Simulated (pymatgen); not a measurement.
# Replacing Sc by In in ScBr₃: what the powder lines tell

ScBr₃, hexagonal, space group P6₃/mmc (No. 194), with a = 9.919 Å and c = 3.524 Å (computed by DFT). Kinematic patterns for neutrons of 2.0775 Å, with 50 % of the Sc atoms replaced at random by In. Each pattern is scaled to its strongest line.

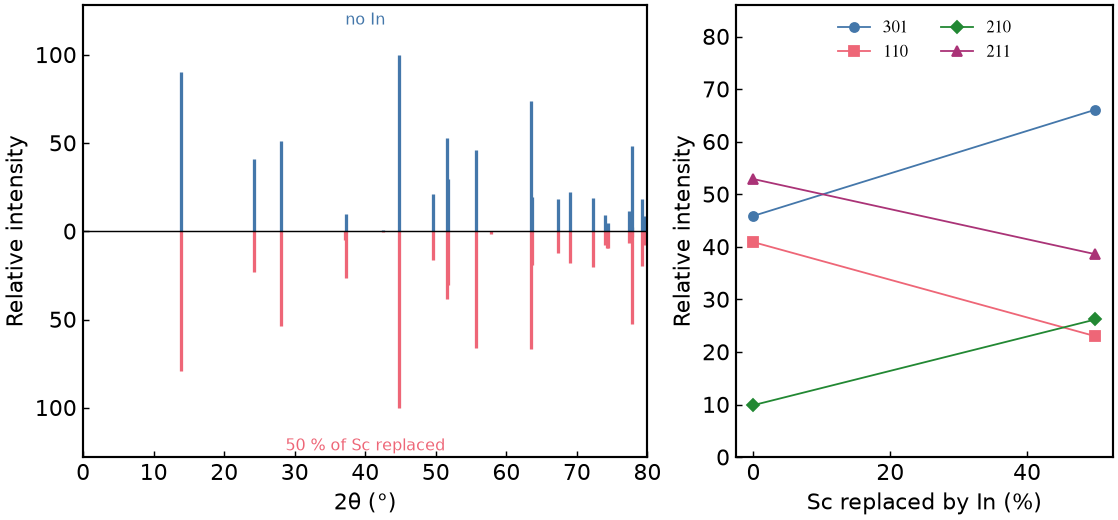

(301) at 55.73° changes most, from 46 % of the strongest line to 66 %. For neutrons Sc has a scattering length of 12.3 fm and In one of 4.1 fm, so the site's average goes to 8.2 fm. The cell was kept fixed, so the lines stay where they are; in a real solid solution the lattice constants would change too and shift them. The structure is taken as given: this run doesn't tell whether it is the form that the compound takes at room conditions.

What the underlying runs cost (pymatgen, neutron powder pattern, ScBr3): 2 runs, 1.4 s each, on 1 thread of Arm Neoverse V1, shared host.
